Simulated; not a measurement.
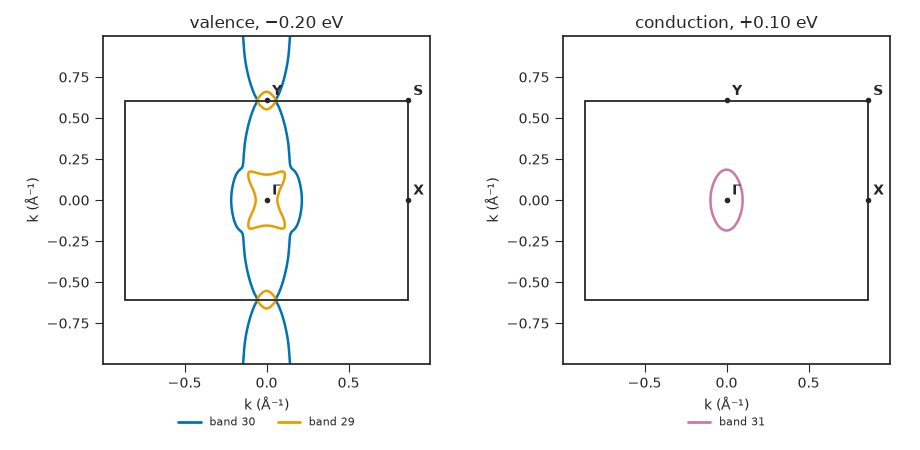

A ZrS3 monolayer (space group of the slab cell Pmmn): constant-energy contours at both band edges (energies from each edge).

Theory: DFT PBE, scalar-relativistic, plane waves, PAW; levels and slopes on a dense k mesh at the converged density. No spin polarisation. The levels come from a k mesh of 52×36×1 points. Unrelaxed database geometry (largest force 0.4 eV/Å). The cell comes from a database of computed structures, not from a measurement.

Masses come from a second pass at points close to the extrema; at the energies drawn a band may no longer be parabolic.

### Is the gap direct or indirect, and how large does the calculation make it?

The gap is indirect, 1.19 eV at this level of theory, which underestimates gaps and can reorder valleys that lie close. It is nearly direct: the smallest vertical gap, at Γ, is only 1.20 eV, so the kind of gap isn't settled at this level. Another valley lies within 0.05 eV of an edge, so the kind of gap can change with the cell or the functional.

### Give the valleys and their effective masses.

Valence band (extrema up to 0.20 eV from the edge): two equivalent maxima on the Y–Γ line, principal masses 0.31 and 1.40 mₑ; one maximum at Γ, 0.01 eV below the edge, principal masses 0.35 and 1.66 mₑ. Band 30 forms the valence edge; band 29 begins 0.09 eV lower (on the Y–Γ line). The surfaces also take in Y, where this band lies 0.17 eV below its edge.
Conduction band (extrema up to 0.10 eV from the edge): one minimum at Γ, principal masses 0.35 and 1.22 mₑ. Band 31 forms the conduction edge.

Spin-orbit coupling, left out here, can change the gap, its kind, the place of the band edges and the masses, since the compound holds Zr.

Timing: the run behind this (8 atoms in its input) needed 3.3 min (wall time) on 2 threads of Arm Neoverse V2, with a peak memory of 2.9 GiB. The command was `dft run input.yaml --threads 2 --pin off --max-ram 5120MiB --backend cpu --events-out ev --progress --plain --runs-dir out`. The host was shared, and the program was a development build.
